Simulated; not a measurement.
Molecular dynamics, with input and output: Zn8HO8 (part 1 of 5)

Zn8HO8 (defect cell, 17 atoms in the cell), computed with DFT PBE, scalar-relativistic, plane waves, PAW, PAW set soft_1, spin-polarised.

The structure derives from an entry of the Crystallography Open Database. It belongs to a series of runs on one base structure; here: dynamics from the start. Figures and captions count atoms from 1; the log counts them from 0 in places.

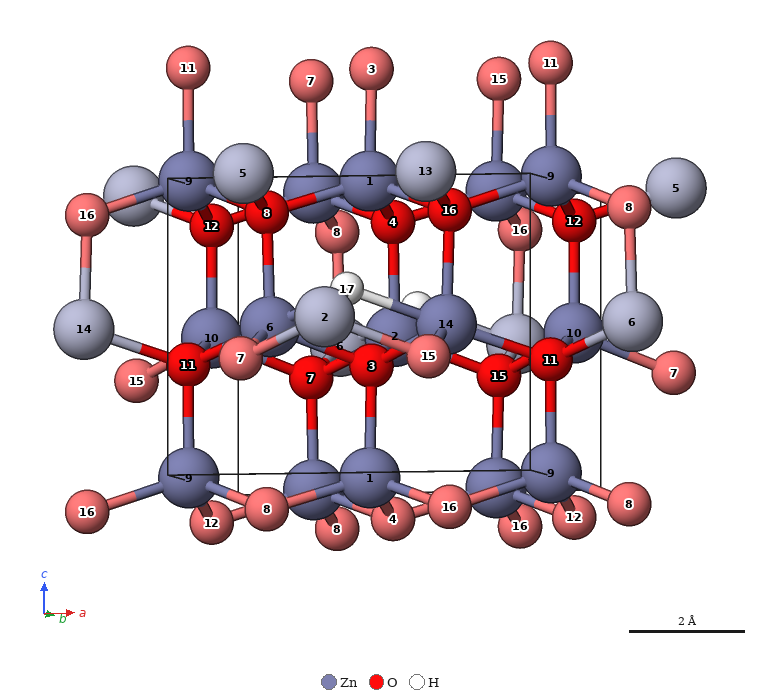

Fig. 1: The input geometry (ball-and-stick view of the cell of the calculation, seen at an oblique angle; neighbours outside the cell are drawn fainter; atoms are numbered from 1 in the order of the input). An atom can appear more than once, as a periodic image.

## Input file
```yaml
crystal:
  lattice:
    - [-3.2533, -5.634881, 0.0]
    - [4.87995, -2.81744, 0.0]
    - [0.0, 0.0, 5.2073]
  atoms:
    - { symbol: Zn, position: [0.49322693, 0.32732326, 0.00457574] }
    - { symbol: Zn, position: [0.49437776, 0.67904005, 0.50423666] }
    - { symbol: O, position: [0.49422406, 0.34743559, 0.38329194], spin: 0.06 }
    - { symbol: O, position: [0.49309916, 0.65905265, 0.88757239] }
    - { symbol: Zn, position: [0.24172795, 0.82595634, 0.00116985] }
    - { symbol: Zn, position: [0.25077723, 0.15913506, 0.50687234] }
    - { symbol: O, position: [0.23502465, 0.82493857, 0.37842442], spin: 0.06 }
    - { symbol: O, position: [0.24117932, 0.16174123, 0.89182338] }
    - { symbol: Zn, position: [-0.00634772, 0.32853698, 0.01278501] }
    - { symbol: Zn, position: [-0.00605397, 0.65136782, 0.50514759] }
    - { symbol: O, position: [-0.00574183, 0.31679717, 0.39353463] }
    - { symbol: O, position: [-0.00676502, 0.65751371, 0.88384181] }
    - { symbol: Zn, position: [0.7447343, 0.82702123, -0.00045599] }
    - { symbol: Zn, position: [0.73730808, 0.15850541, 0.50643366] }
    - { symbol: O, position: [0.75314001, 0.82481266, 0.37682071], spin: 0.06 }
    - { symbol: O, position: [0.74563364, 0.16299014, 0.89140708] }
    - { symbol: H, position: [0.49442676, 0.99902814, 0.619936], spin: 0.28 }
magnetization:
  spin_polarized: true
basis:
  ecutwfc: 420.0
kpoints:
  mp_grid: { grid: [2, 2, 2] }
hamiltonian:
  xc: pbe
  pseudopotentials: { kind: paw, paw: { folder: soft_1 } }
scf:
  occupations: { method: fermi_dirac, width: 0.02 }
  lower_state_search: "off"
md:
  timestep: 0.75
  n_steps: 190
  ensemble: nvt_langevin
  temperature: 600.0
  initial_velocities: maxwell_boltzmann
  seed: 928106
  friction: 0.005
```

Hardware: 2 threads of Arm Neoverse V2, 24 GiB of memory available, shared host.

Run as:
```bash
dft run input.yaml --threads 2 --pin off --max-ram 5120MiB --backend cpu --events-out ev --progress --plain --runs-dir out
```

## Output
```
Warning: md: disabling space-group detection — thermal motion breaks the input geometry's symmetry, so no spatial operation reduces the k-mesh or symmetrises the density; time reversal is kept, so that k and −k are solved as one point where they differ and the mesh holds both, and exact exchange and, on two spinor components, a DFT+U term hold to it where the run has them: on two components no moment then forms, and a state that bears one, which a typed moment (crystal.atoms[].spin; refused beside efield: under a hybrid functional) reaches, can lie lower, under hf by electronvolts; crystal.symmetry.detect: false (a key that needs symmetry detection or time reversal refuses this as the deck is read) with time_reversal: false beside it drops time reversal too
Engine: dft, aarch64-unknown-linux-gnu
Pseudopotentials: kind: paw
Pseudopotential: Zn, paw, valence charge 12, recommended cutoff 420 eV (normal), [file]
Pseudopotential: O, paw, valence charge 6, recommended cutoff 420 eV (normal), [file]
Pseudopotential: H, paw, valence charge 1, recommended cutoff 420 eV (normal), [file]
Functional definition: PBE
  parameter kappa = 0.804
  parameter beta = 0.06672455060314922
  exchange = pbe_x(kappa = kappa, mu = beta*pi^2/3)
  correlation = pbe_c(beta = beta)
Crystal: 17 atoms, lattice volume = 190.920 Å³
Basis set: ecut = 420 eV, 3727 PW (Γ), exchange–correlation on 90×80×72 points (8 copies of the dense FFT grid, shifted against one another)
Bands: 90, of which v1, the nominal top of the filled ones, is band 73 counted from 1 (72 counted from 0)
Symmetry: 1 space group operations
k-points: 8
Non-local potential: Zn, projectors of the file, l = 0: 2, l = 1: 2, l = 2: 3, l = 3: 1
Non-local potential: O, projectors of the file, l = 0: 2, l = 1: 2, l = 2: 1
Non-local potential: H, projectors of the file, l = 0: 2, l = 1: 1
PAW form: soft (Blöchl's): semilocal exchange-correlation on the pseudo side does not see the compensation charge
PAW one-centre angular grid: Zn, 590 points (default); XC on 64 Gauss nodes
PAW one-centre angular grid: O, 110 points (default); XC on 64 Gauss nodes
PAW one-centre angular grid: H, 110 points (default); XC on 64 Gauss nodes
Initial density: superposition of atomic densities (chi_scale 0.1, normalization cell, long waves kept (reshape's long-wave potential 0.06 eV rms))
Starting moments: Σ|m| = 0.46 μB on 4 of 17 sites
Initial wavefunctions: pseudopotential atomic-orbital guess
Functional: x = pbe(κ = 0.804, μ = 0.2195149727645171), c = pbe(β = 0.06672455060314922)
SCF iter   1: F=—  HF=-31112.025165 eV  |F-HF|=—  |Δ(HF+E_count)|=         —  Δρ=5.59e-2 (↑5.59e-2 ↓5.50e-2)  dr2=1.26e1  dr2_m=1.40e-2  M=0.545 μB ∫|m|=0.566 μB  β_m=1.00  ethr=3.10e-3  ⟨swp⟩=6.1  Hψ=6211  notcnv=0  defer=26
preconditioner: auto → Kerker (q_TF=auto, 2.606 Å⁻¹)  [metal: Δε(μ)=0.027 eV  Ē_g=14.011 eV  σ=0.020 eV  W_gap=0.31  n_scr=60 (ndim 8)  ℏωp=32.4 eV  f_vac=0.000  D(μ)=3.84/eV (n_scr^D=26)]
spin=Collinear: Kerker preconditioning applied to the charge; magnetization (m = ρ↑ − ρ↓) channel mixes plain (no charge-response kernel on spin).
SCF iter   2: F=—  HF=-31109.217308 eV  |F-HF|=—  |Δ(HF+E_count)|=    2.81e0  Δρ=2.93e-2 (↑2.93e-2 ↓2.82e-2)  dr2=4.07e0  dr2_m=8.21e-3  M=0.648 μB ∫|m|=0.687 μB  β_m=1.00  ethr=3.10e-3  ⟨swp⟩=2.0  Hψ=2778  notcnv=0  defer=185
SCF iter   3: F=—  HF=-31108.290192 eV  |F-HF|=—  |Δ(HF+E_count)|=   9.27e-1  Δρ=8.98e-3 (↑8.98e-3 ↓8.07e-3)  dr2=6.34e-1  dr2_m=5.57e-3  M=0.738 μB ∫|m|=0.788 μB  β_m=1.00  ethr=2.81e-3  ⟨swp⟩=2.0  Hψ=2396  notcnv=0  defer=185
SCF iter   4: F=—  HF=-31108.236978 eV  |F-HF|=—  |Δ(HF+E_count)|=   5.32e-2  Δρ=4.08e-3 (↑4.00e-3 ↓4.08e-3)  dr2=7.26e-2  dr2_m=6.17e-4  M=0.750 μB ∫|m|=0.811 μB  β_m=0.30  ethr=4.37e-4  ⟨swp⟩=2.7  Hψ=2454  notcnv=0  defer=185
SCF iter   5: F=—  HF=-31108.243201 eV  |F-HF|=—  |Δ(HF+E_count)|=   6.22e-3  Δρ=4.84e-3 (↑4.70e-3 ↓4.84e-3)  dr2=8.30e-2  dr2_m=3.56e-4  M=0.750 μB ∫|m|=0.814 μB  β_m=0.30  ethr=5.01e-5  ⟨swp⟩=2.0  Hψ=2369  notcnv=0  defer=185
Mixer restart at iter 5: flushing history
spin-set hold released at iteration 5 (site moments contracting): the magnetisation degrees of freedom join the quasi-Newton model from the next iteration; the mixer history was flushed
SCF iter   6: F=—  HF=-31108.237911 eV  |F-HF|=—  |Δ(HF+E_count)|=   5.29e-3  Δρ=4.31e-3 (↑4.17e-3 ↓4.31e-3)  dr2=6.83e-2  dr2_m=2.33e-4  M=0.750 μB ∫|m|=0.817 μB  β_m=0.65  ethr=5.01e-5  ⟨swp⟩=2.0  Hψ=1348  notcnv=0  defer=185
SCF iter   7: F=—  HF=-31108.238236 eV  |F-HF|=—  |Δ(HF+E_count)|=   3.25e-4  Δρ=1.49e-3 (↑1.36e-3 ↓1.49e-3)  dr2=9.44e-3  dr2_m=6.06e-5  M=0.750 μB ∫|m|=0.826 μB  β_m=0.54  ethr=4.71e-5  ⟨swp⟩=3.0  Hψ=2430  notcnv=0  defer=185
SCF iter   8: F=—  HF=-31108.234892 eV  |F-HF|=—  |Δ(HF+E_count)|=   3.34e-3  Δρ=5.02e-4 (↑4.63e-4 ↓5.02e-4)  dr2=2.93e-3  dr2_m=2.07e-5  M=0.750 μB ∫|m|=0.827 μB  β_m=0.77  ethr=6.51e-6  ⟨swp⟩=2.0  Hψ=2789  notcnv=0  defer=185
SCF iter   9: F=—  HF=-31108.237398 eV  |F-HF|=—  |Δ(HF+E_count)|=   2.51e-3  Δρ=1.98e-4 (↑1.96e-4 ↓1.98e-4)  dr2=6.97e-4  dr2_m=1.18e-6  M=0.750 μB ∫|m|=0.829 μB  β_m=0.89  ethr=2.02e-6  ⟨swp⟩=2.0  Hψ=2382  notcnv=0  defer=185
SCF iter  10: F=—  HF=-31108.237720 eV  |F-HF|=—  |Δ(HF+E_count)|=   3.23e-4  Δρ=2.17e-4 (↑1.92e-4 ↓2.17e-4)  dr2=2.11e-4  dr2_m=5.62e-7  M=0.750 μB ∫|m|=0.830 μB  β_m=0.79  ethr=4.81e-7  ⟨swp⟩=2.0  Hψ=2287  notcnv=0  defer=185
SCF iter  11: F=—  HF=-31108.237698 eV  |F-HF|=—  |Δ(HF+E_count)|=   2.19e-5  Δρ=9.03e-5 (↑8.48e-5 ↓9.03e-5)  dr2=6.07e-5  dr2_m=1.79e-7  M=0.750 μB ∫|m|=0.830 μB  β_m=0.73  ethr=1.45e-7  ⟨swp⟩=2.0  Hψ=2287  notcnv=0  defer=185
SCF iter  12: F=—  HF=-31108.238063 eV  |F-HF|=—  |Δ(HF+E_count)|=   3.64e-4  Δρ=2.52e-5 (↑2.27e-5 ↓2.52e-5)  dr2=1.41e-5  dr2_m=8.78e-8  M=0.750 μB ∫|m|=0.829 μB  β_m=0.86  ethr=4.18e-8  ⟨swp⟩=2.0  Hψ=2284  notcnv=0  defer=185
SCF iter  13: F=—  HF=-31108.238062 eV  |F-HF|=—  |Δ(HF+E_count)|=   2.38e-7  Δρ=2.47e-5 (↑2.36e-5 ↓2.47e-5)  dr2=5.39e-6  dr2_m=7.17e-9  M=0.750 μB ∫|m|=0.829 μB  β_m=0.76  ethr=9.74e-9  ⟨swp⟩=2.1  Hψ=2294  notcnv=0  defer=185
SCF iter  14: F=—  HF=-31108.238062 eV  |F-HF|=—  |Δ(HF+E_count)|=   6.35e-7  Δρ=8.76e-6 (↑7.89e-6 ↓8.76e-6)  dr2=8.97e-7  dr2_m=4.75e-9  M=0.750 μB ∫|m|=0.829 μB  β_m=0.86  ethr=3.72e-9  ⟨swp⟩=2.1  Hψ=2358  notcnv=0  defer=185
SCF iter  15: F=—  HF=-31108.238062 eV  |F-HF|=—  |Δ(HF+E_count)|=   7.54e-8  Δρ=7.23e-6 (↑6.38e-6 ↓7.23e-6)  dr2=3.04e-7  dr2_m=3.84e-9  M=0.750 μB ∫|m|=0.829 μB  β_m=0.75  ethr=6.19e-10  ⟨swp⟩=2.0  Hψ=2287  notcnv=0  defer=185
iter 16 did not close the SCF: its close was put off for a magnetic moment that had not settled (scf_convergence_deferred on its scf_iter line)
SCF iter  16: F=-31108.238062 eV  HF=-31108.238062 eV  |F-HF|=5.16e-8  |Δ(HF+E_count)|=   7.01e-8  Δρ=3.81e-6 (↑3.33e-6 ↓3.81e-6)  dr2=7.88e-8  dr2_m=2.46e-9  M=0.750 μB ∫|m|=0.829 μB  β_m=0.70  ethr=6.90e-11  ⟨swp⟩=2.0  Hψ=4944  notcnv=0
SCF iter  17: F=-31108.238062 eV  HF=-31108.238062 eV  |F-HF|=6.64e-9  |Δ(HF+E_count)|=   1.18e-9  Δρ=1.40e-6 (↑1.33e-6 ↓1.40e-6)  dr2=1.49e-8  dr2_m=1.77e-10  M=0.750 μB ∫|m|=0.829 μB  ethr=5.43e-11  ⟨swp⟩=2.0  Hψ=4759  notcnv=0
SCF 1 converged in 17 iterations: F = -31108.238062 eV  dr2 = 1.49e-8
  greatest PAW one-centre occupation: 0.988 electrons in one spin orbital (limit 2), on the Zn atom at site 4 (counted from 0), in its partial waves of l = 2
md step     0: t =     0.00 fs  T =   564.7 K  F+E_penalty+E_count = -31108.23806174 eV  E_kin = 1.240896 eV  (17 SCF iters)
Initial density: handed on by an earlier stage of this run
Starting moments: Σ|m| = 0.46 μB on 4 of 17 sites; this step starts from the density that it was given
Initial wavefunctions: those handed on with the density
iter 1 solved again at ethr=9.68e-7 eV; its pass at ethr=3.10e-3 eV (dr2=1.40e-3 eV) is discarded
SCF iter   1: F=—  HF=-31108.232929 eV  |F-HF|=—  |Δ(HF+E_count)|=         —  Δρ=7.02e-4 (↑7.02e-4 ↓6.15e-4)  dr2=1.45e-3  dr2_m=2.03e-4  M=0.750 μB ∫|m|=0.829 μB  β_m=0.30  ethr=9.68e-7  ⟨swp⟩=3.2  Hψ=6372  notcnv=0
preconditioner: auto → Resta (q_TF=auto, 2.606 Å⁻¹)  ε∞=7.3  [insulator: Δε(μ)=0.220 eV  Ē_g=12.860 eV  σ=0.020 eV  W_gap=0.99  n_scr=60 (ndim 8)  ℏωp=32.4 eV  f_vac=0.033  D(μ)=0.06/eV (n_scr^D=0)  ε∞_Penn≈7.3]
spin=Collinear: Resta preconditioning applied to the charge; magnetization (m = ρ↑ − ρ↓) channel mixes plain (no charge-response kernel on spin).
[...]
  greatest PAW one-centre occupation: 0.988 electrons in one spin orbital (limit 2), on the Zn atom at site 0 (counted from 0), in its partial waves of l = 2
md step     1: t =     0.75 fs  T =   548.6 K  F+E_penalty+E_count = -31108.23278929 eV  E_kin = 1.205447 eV  (8 SCF iters)
[... from here on the SCF iterations and repeated set-up lines of each step are left out, up to the last step ...]
md step     2: t =     1.50 fs  T =   530.0 K  F+E_penalty+E_count = -31108.21847126 eV  E_kin = 1.164679 eV  (8 SCF iters)
md step     3: t =     2.25 fs  T =   510.0 K  F+E_penalty+E_count = -31108.19566885 eV  E_kin = 1.120695 eV  (8 SCF iters)
md step     4: t =     3.00 fs  T =   510.8 K  F+E_penalty+E_count = -31108.16493819 eV  E_kin = 1.122464 eV  (8 SCF iters)
md step     5: t =     3.75 fs  T =   470.4 K  F+E_penalty+E_count = -31108.12772198 eV  E_kin = 1.033592 eV  (8 SCF iters)
md step     6: t =     4.50 fs  T =   461.9 K  F+E_penalty+E_count = -31108.08503255 eV  E_kin = 1.014961 eV  (8 SCF iters)
md step     7: t =     5.25 fs  T =   427.6 K  F+E_penalty+E_count = -31108.03764302 eV  E_kin = 0.939542 eV  (8 SCF iters)
md step     8: t =     6.00 fs  T =   402.1 K  F+E_penalty+E_count = -31107.98710671 eV  E_kin = 0.883616 eV  (7 SCF iters)
md step     9: t =     6.75 fs  T =   378.2 K  F+E_penalty+E_count = -31107.93375489 eV  E_kin = 0.831076 eV  (7 SCF iters)
md step    10: t =     7.50 fs  T =   347.2 K  F+E_penalty+E_count = -31107.87851957 eV  E_kin = 0.763046 eV  (7 SCF iters)
md step    11: t =     8.25 fs  T =   334.3 K  F+E_penalty+E_count = -31107.82315524 eV  E_kin = 0.734512 eV  (7 SCF iters)
md step    12: t =     9.00 fs  T =   308.2 K  F+E_penalty+E_count = -31107.76900726 eV  E_kin = 0.677226 eV  (7 SCF iters)
md step    13: t =     9.75 fs  T =   284.2 K  F+E_penalty+E_count = -31107.71752562 eV  E_kin = 0.624596 eV  (7 SCF iters)
md step    14: t =    10.50 fs  T =   264.2 K  F+E_penalty+E_count = -31107.66888463 eV  E_kin = 0.580452 eV  (7 SCF iters)
md step    15: t =    11.25 fs  T =   249.9 K  F+E_penalty+E_count = -31107.62367661 eV  E_kin = 0.549158 eV  (7 SCF iters)
md step    16: t =    12.00 fs  T =   224.9 K  F+E_penalty+E_count = -31107.58430002 eV  E_kin = 0.494282 eV  (6 SCF iters)
md step    17: t =    12.75 fs  T =   201.2 K  F+E_penalty+E_count = -31107.55153879 eV  E_kin = 0.442198 eV  (6 SCF iters)
md step    18: t =    13.50 fs  T =   207.9 K  F+E_penalty+E_count = -31107.52395960 eV  E_kin = 0.456769 eV  (6 SCF iters)
md step    19: t =    14.25 fs  T =   201.1 K  F+E_penalty+E_count = -31107.50077600 eV  E_kin = 0.441824 eV  (6 SCF iters)
md step    20: t =    15.00 fs  T =   193.2 K  F+E_penalty+E_count = -31107.48211156 eV  E_kin = 0.424483 eV  (6 SCF iters)
md step    21: t =    15.75 fs  T =   180.2 K  F+E_penalty+E_count = -31107.46840212 eV  E_kin = 0.396024 eV  (6 SCF iters)
md step    22: t =    16.50 fs  T =   163.7 K  F+E_penalty+E_count = -31107.46048227 eV  E_kin = 0.359716 eV  (6 SCF iters)
md step    23: t =    17.25 fs  T =   158.1 K  F+E_penalty+E_count = -31107.45979139 eV  E_kin = 0.347500 eV  (6 SCF iters)
md step    24: t =    18.00 fs  T =   162.5 K  F+E_penalty+E_count = -31107.46692807 eV  E_kin = 0.357109 eV  (6 SCF iters)
md step    25: t =    18.75 fs  T =   173.7 K  F+E_penalty+E_count = -31107.48007565 eV  E_kin = 0.381792 eV  (7 SCF iters)
md step    26: t =    19.50 fs  T =   170.6 K  F+E_penalty+E_count = -31107.49783056 eV  E_kin = 0.374927 eV  (7 SCF iters)
md step    27: t =    20.25 fs  T =   175.5 K  F+E_penalty+E_count = -31107.51971064 eV  E_kin = 0.385695 eV  (7 SCF iters)
md step    28: t =    21.00 fs  T =   194.1 K  F+E_penalty+E_count = -31107.54455684 eV  E_kin = 0.426530 eV  (7 SCF iters)
md step    29: t =    21.75 fs  T =   210.8 K  F+E_penalty+E_count = -31107.57254906 eV  E_kin = 0.463286 eV  (7 SCF iters)
md step    30: t =    22.50 fs  T =   220.1 K  F+E_penalty+E_count = -31107.60230330 eV  E_kin = 0.483584 eV  (7 SCF iters)
md step    31: t =    23.25 fs  T =   232.9 K  F+E_penalty+E_count = -31107.63230027 eV  E_kin = 0.511827 eV  (7 SCF iters)
md step    32: t =    24.00 fs  T =   245.2 K  F+E_penalty+E_count = -31107.66276968 eV  E_kin = 0.538811 eV  (7 SCF iters)
md step    33: t =    24.75 fs  T =   256.9 K  F+E_penalty+E_count = -31107.69264891 eV  E_kin = 0.564606 eV  (7 SCF iters)
md step    34: t =    25.50 fs  T =   281.0 K  F+E_penalty+E_count = -31107.72162617 eV  E_kin = 0.617545 eV  (7 SCF iters)
md step    35: t =    26.25 fs  T =   282.1 K  F+E_penalty+E_count = -31107.74873370 eV  E_kin = 0.619809 eV  (7 SCF iters)
md step    36: t =    27.00 fs  T =   292.7 K  F+E_penalty+E_count = -31107.77292421 eV  E_kin = 0.643088 eV  (7 SCF iters)
md step    37: t =    27.75 fs  T =   310.8 K  F+E_penalty+E_count = -31107.79457303 eV  E_kin = 0.682917 eV  (8 SCF iters)
md step    38: t =    28.50 fs  T =   322.8 K  F+E_penalty+E_count = -31107.81369832 eV  E_kin = 0.709318 eV  (8 SCF iters)
md step    39: t =    29.25 fs  T =   327.9 K  F+E_penalty+E_count = -31107.82986047 eV  E_kin = 0.720556 eV  (8 SCF iters)
md step    40: t =    30.00 fs  T =   322.2 K  F+E_penalty+E_count = -31107.84259890 eV  E_kin = 0.707974 eV  (8 SCF iters)
md step    41: t =    30.75 fs  T =   346.5 K  F+E_penalty+E_count = -31107.85144127 eV  E_kin = 0.761392 eV  (8 SCF iters)
md step    42: t =    31.50 fs  T =   350.8 K  F+E_penalty+E_count = -31107.85557260 eV  E_kin = 0.770777 eV  (8 SCF iters)
md step    43: t =    32.25 fs  T =   344.5 K  F+E_penalty+E_count = -31107.85534148 eV  E_kin = 0.757006 eV  (8 SCF iters)
md step    44: t =    33.00 fs  T =   343.1 K  F+E_penalty+E_count = -31107.85107921 eV  E_kin = 0.753964 eV  (8 SCF iters)
md step    45: t =    33.75 fs  T =   358.3 K  F+E_penalty+E_count = -31107.84254234 eV  E_kin = 0.787241 eV  (8 SCF iters)
```

Cost: the PBE dynamics run behind this (17 atoms in its input) took 23 min of wall time on 2 threads of Arm Neoverse V2. The machine was shared, and the program was a development build.
